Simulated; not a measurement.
# CaGaSiH seen along its three axes

CaGaSiH (space group P3m1, No. 156), with a = 4.085 Å and c = 4.709 Å. Cell and atoms were relaxed with PBEsol.

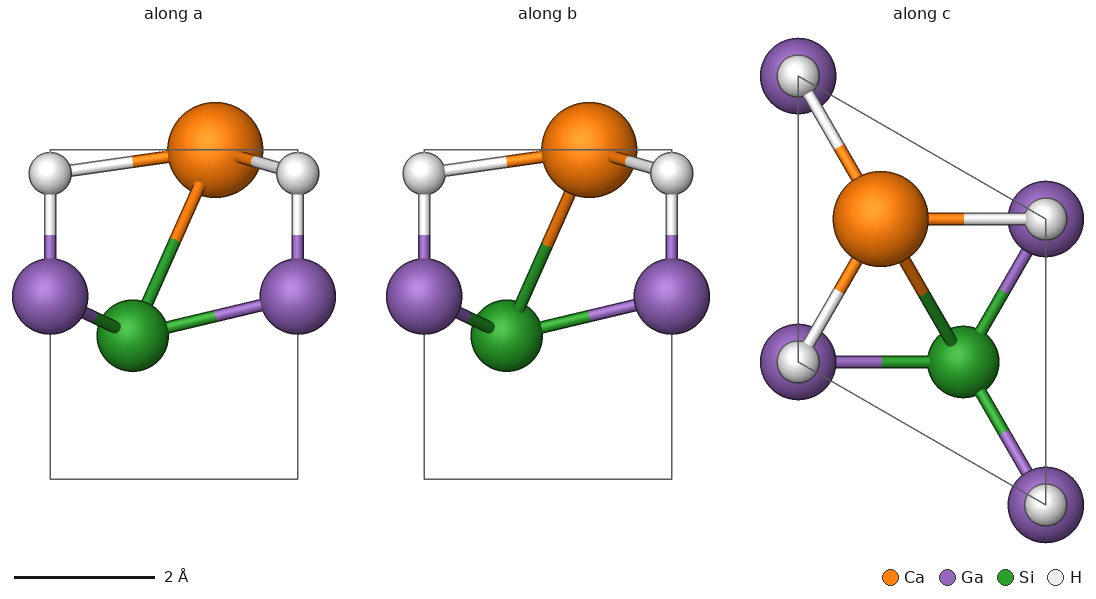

Down c the outline of the cell is a rhombus with angles of 60° and 120°, 4.08 Å on a side. The other two views show the cell's height c = 4.71 Å.

Atoms that lie behind one another merge in such a view: the 10 balls drawn show at 6 places down a, 6 places down b and 6 places down c.

The run (cell relaxation, PBEsol, CaGaSiH, 4 atoms, charge +0.16, k-mesh 9×9×8, cutoff 420 eV) took 24 s on 4 threads of Arm Neoverse V2, shared host.
